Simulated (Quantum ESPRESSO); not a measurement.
# SiC: infrared lines

Moissanite 3C (SiC), cubic, space group F4̄3m (No. 216); a = 4.380 Å. Zone-centre modes computed with PBE in Quantum ESPRESSO (a plane-wave cutoff of 1116 eV and 12 × 12 × 12 k-points), at the computed lattice constants. Each line is drawn with a width of 8 cm⁻¹, chosen for the plot; the lines are those of transverse modes, and the longitudinal ones of polar modes lie higher.

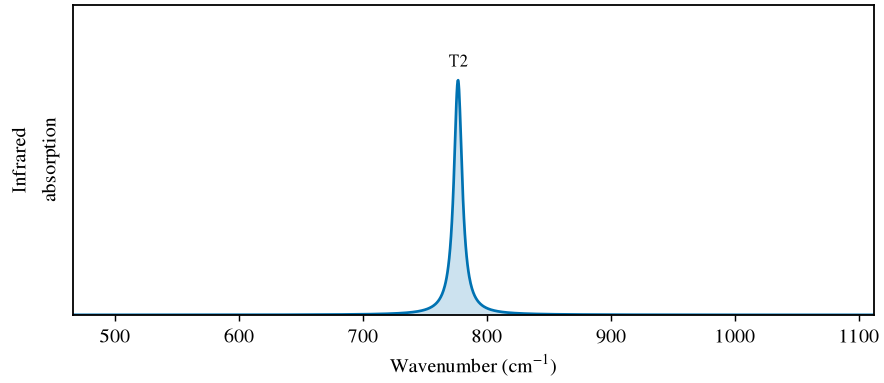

With two atoms in the primitive cell there are 3 optical modes. The two transverse ones lie at 777.0 cm⁻¹; the longitudinal one is lifted by its electric field.

Wall times in the study that this comes from, which may hold more runs than are used here (PBE, SiC, 2 atoms, k-mesh 12×12×12, cutoff 82 Ry), on shared hosts:

| program | run | hardware | wall time |
| --- | --- | --- | --- |
| Quantum ESPRESSO's pw.x | SCF | 4 MPI ranks of AMD EPYC 7B13 (Zen 3) | 6.5 s |
| Quantum ESPRESSO's ph.x | phonons by linear response | 4 MPI ranks of AMD EPYC 7B13 (Zen 3) | 39 s |
| Quantum ESPRESSO's dynmat.x | zone-centre modes, IR and Raman | 1 thread of AMD EPYC 7B13 (Zen 3) | 0.59 s |

Each time is that of one step. Some steps read the files of earlier runs, which need not all be listed here.

[This study's Quantum ESPRESSO runs used version 7.5.]
